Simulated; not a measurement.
# The crystal structure of Cs₂HfI₆

Cs₂HfI₆, cubic, space group Fm3̄m (No. 225); a = 11.240 Å. The picture shows the structure after relaxing cell and atoms with LDA.

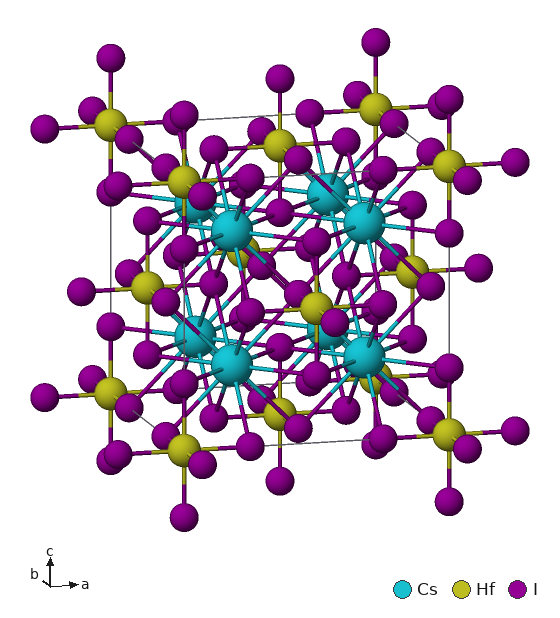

Atoms beyond the cell are drawn where they complete the neighbours of those inside.

**How many I atoms surround each Cs, and how are they arranged?** Twelve I, at the corners of a regular cuboctahedron, 3.97 Å away.

**By how many I atoms is Hf surrounded, and in which shape?** Six I, at the corners of a regular octahedron, 2.80 Å away.

**And seen from I: to which atoms is it bound?** To four Cs and one Hf.

Whether Cs₂HfI₆ takes this structure at room conditions isn't tested here.

The run (cell relaxation, LDA, Cs2HfI6, 9 atoms, k-mesh 4×4×4, cutoff 420 eV) took 36 s on 1 thread of AMD EPYC 9R45 (Zen 5), shared host.
